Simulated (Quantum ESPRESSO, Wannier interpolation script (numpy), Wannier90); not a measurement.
# Strain and the Hall conductivities of HfN, part 2 of 2

Aim: follow the Hall conductivities of HfN as the cell is strained.

Quantum ESPRESSO and Wannier90; PBE, plane waves, spinors with spin–orbit coupling; Wannier interpolation.

So far. Step 2 (SCF on spinors, Quantum ESPRESSO): The run, held to time reversal, converged; its Fermi energy lies at 18.84 eV on this program's zero. Step 7 (Self-consistent run, Quantum ESPRESSO): The run, held to time reversal, converged; its Fermi energy lies at 20.51 eV on this program's zero.

The database entry behind the starting cell differs from later determinations by our own check (about 0.3 % short), so it need not match the best structure at ambient conditions.

**9. Sums over the zone**

Level of this step: Wannier interpolation of PBE plane-wave DFT on spinors with spin-orbit coupling, PseudoDojo norm-conserving fully relativistic potentials; rigid bands, intrinsic parts (Wannier interpolation script (numpy)).

The same sums are made on Wannier90's model.

Input file berry.in:

```
seed = w
model = wannier90
reduce_mesh = true
fermi_energy = 20.50578
temperature = 300
threads = 8
electrons = 9
meshes = 40 40 40  85 85 85  125 125 125
outer_window = 2.29 45.27
frozen_window = 2.29 23.51
broadening = 0.2
```

Launch:

```
python berry.py berry.in
```

The log of the run:

```text
Wannier interpolation of Berry-phase quantities

 bands 32, functions 20, k-points 125 (5 5 5), neighbours 8
 states in the outer window: 22 to 30; frozen: 10 to 20
 subspace: Omega_I = 21.9001 A^2 [...]; least singular value of the projections 1.96e-01; [...]; share on the trial orbitals 0.9767
 total spread 25.9007 A^2
   n      centre (A)                     spread (A^2)
   1    0.0000    0.0000    0.0000     2.5583
   2    0.0000    0.0000    0.0000     2.5583
   3    0.0000    0.0000    0.0000     1.0974
   4    0.0000    0.0000    0.0000     1.0974
   5    0.0000    0.0000    0.0000     1.6743
   6    0.0000    0.0000    0.0000     1.6743
[...]
sums are averaged over 96 operations of the point group (48 with time reversal)
 Fermi level of the model for 9 electrons at 300 K: 20.4983 eV (-7 meV from the typed one)
 model ready after 2 s

 anomalous Hall conductivity at the Fermi level (S/cm)
   mesh            T = 0: yz          zx          xy    |  T: yz          zx          xy       seconds   points summed
   40   40   40          0.0         0.0         0.0  |         0.0         0.0         0.0       7.3     64000
   85   85   85          0.0         0.0         0.0  |         0.0         0.0         0.0       2.7     20625
  125  125  125          0.0         0.0         0.0  |         0.0         0.0         0.0       7.4     56875
 mesh 40 40 40: spin Hall z:xy x:yz y:zx    -151.1    -151.1    -151.1; orbital     771.1     771.1     771.1; Nernst   0.000   0.000   0.000
 mesh 85 85 85: spin Hall z:xy x:yz y:zx    -161.0    -161.0    -161.0; orbital     784.7     784.7     784.7; Nernst   0.000   0.000   0.000
 mesh 125 125 125: spin Hall z:xy x:yz y:zx    -155.7    -155.7    -155.7; orbital     778.2     778.2     778.2; Nernst   0.000   0.000   0.000
 largest part removed by the averaging on the shifted mesh 40 40 40 (noise of model and mesh): ahc 0, shc 12, ohc 52

 at the Fermi level, T = 300 K: states below 9.000, density of states 0.540 /eV a cell
[...]
plasma energies xx yy zz (eV):    9.855    9.855    9.855
[...]
spin Hall conductivity ((hbar/e) S/cm); rows current, columns field
   x         0.0        0.0        0.0
             0.0        0.0     -155.7
             0.0      155.7        0.0
   y         0.0        0.0      155.7
             0.0        0.0        0.0
          -155.7        0.0        0.0
   z         0.0     -155.7        0.0
           155.7        0.0        0.0
             0.0        0.0        0.0
 orbital (atom-centred) Hall conductivity ((hbar/e) S/cm); rows current, columns field
   x         0.0        0.0        0.0
             0.0        0.0      778.2
             0.0     -778.2        0.0
   y         0.0        0.0     -778.2
             0.0        0.0        0.0
           778.2        0.0        0.0
   z         0.0      778.2        0.0
          -778.2        0.0        0.0
             0.0        0.0        0.0
[...]
done after 20 s
```

It took 20 s on 8 threads of Arm Neoverse V1, shared host; peak memory 0.25 GiB; 2.4 min of CPU time.

The model misses the run's bands near the Fermi energy by more than 50 meV r.m.s. or 400 meV, so its sums are not taken as properties.

This step gave:

- least singular value of the projections: 0.1961
- miss along the path near the Fermi energy, r.m.s.: 0.0577 eV
- miss along the path near the Fermi energy, largest: 0.1702 eV

**10. The other members**

The remaining members follow the same steps, on meshes that follow the cell. Their meshes and the values on the three meshes of the zone sum are listed; a run whose values don't stand shows the reason.

```
                 run  SCF mesh  Wannier mesh   finest sum  spin Hall value on the three meshes
volume strain -0.060     8×8×8         5×5×5  125×125×125          the model missed its limits
volume strain -0.040     8×8×8         5×5×5  120×120×120          the model missed its limits
volume strain -0.020     8×8×8         5×5×5  120×120×120          the model missed its limits
volume strain +0.020     8×8×8         5×5×5  120×120×120          the model missed its limits
volume strain +0.040     8×8×8         5×5×5  120×120×120                     -162, -168, -164
volume strain +0.060     8×8×8         5×5×5  120×120×120                     -165, -171, -168
volume strain +0.080     8×8×8         5×5×5  120×120×120                     -171, -176, -174
```

**11. Trends**

```
                 run  spin Hall conductivity ((hbar/e) S/cm)  miss along the path near the Fermi energy, r.m.s. (eV)
volume strain +0.040                                    -164                                                  0.0486
volume strain +0.060                                    -168                                                  0.0474
volume strain +0.080                                    -174                                                  0.0471
```

The runs together, line z:xy. The spin Hall conductivity, z:xy by shift of the Fermi energy, zero at the neutral filling; values in (hbar/e) S/cm:

```
shift of the Fermi energy (eV)  volume strain +0.040  volume strain +0.060  volume strain +0.080
                          -1.4                 -32.6                 -32.3                 -32.8
                          -1.2                 -32.8                 -32.6                 -33.3
                          -1.0                 -33.7                 -33.7                 -34.6
                          -0.8                 -35.4                 -35.5                 -36.7
                          -0.6                 -38.5                 -38.8                 -40.3
                          -0.4                 -45.7                 -46.1                 -47.9
                          -0.2                 -90.7                 -91.8                   -94
                           0.0                  -164                  -168                  -174
                           0.2                  -198                  -201                  -212
                           0.4                  -187                  -190                  -203
                           0.6                  -163                  -165                  -179
                           0.8                  -141                  -145                  -159
                           1.0                  -129                  -133                  -147
                           1.2                  -147                  -160                  -182
                           1.4                  -199                  -213                  -225
```

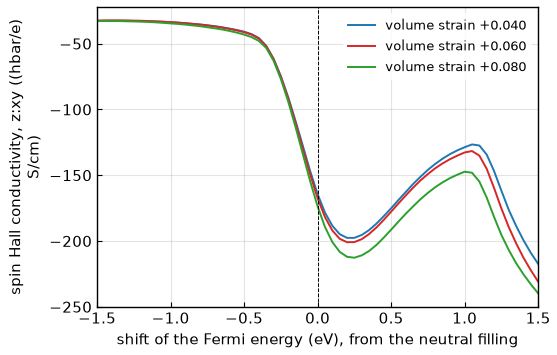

Spin Hall conductivity, z:xy against shift of the Fermi energy.

The three components z:xy, x:yz and y:zx, in (ħ/e) S/cm:

```
                 run  z:xy  x:yz  y:zx
volume strain +0.040  -164  -164  -164
volume strain +0.060  -168  -168  -168
volume strain +0.080  -174  -174  -174
```

**12. What came out**

```
spin Hall conductivity z:xy, volume strain +0.040 : -164 (hbar/e) S/cm
spin Hall conductivity z:xy, volume strain +0.060 : -168 (hbar/e) S/cm
spin Hall conductivity z:xy, volume strain +0.080 : -174 (hbar/e) S/cm
```

In words: The three components, equal by symmetry, span -174 to -164 (ħ/e) S/cm over the 3 runs whose values stand. Atoms moved with the cell and were not relaxed. Only the intrinsic part is computed; wherever there are carriers, scattering adds side-jump and skew parts of either sign.

[Logs and program files are shortened in this print: banners, set-up blocks, solver, clock and traceback lines can be left out without a mark of their own.]

[Logs are printed without paths, hosts, clocks, repeated set-up lines and the standing remarks that a program may print on its own settings, such as how far it seeks lower states.]

[Hosts, paths, dates, database ids (printed as entryN), source tags and the programs' standing remarks are cut or masked in the printed files.]

[Where a cell is said to come from a database of computed structures, the database is the Materials Project.]

[Lattice constants of own cells that a recipe calls measured were typed without a cited source.]

[This study's Quantum ESPRESSO runs used version 7.5.]
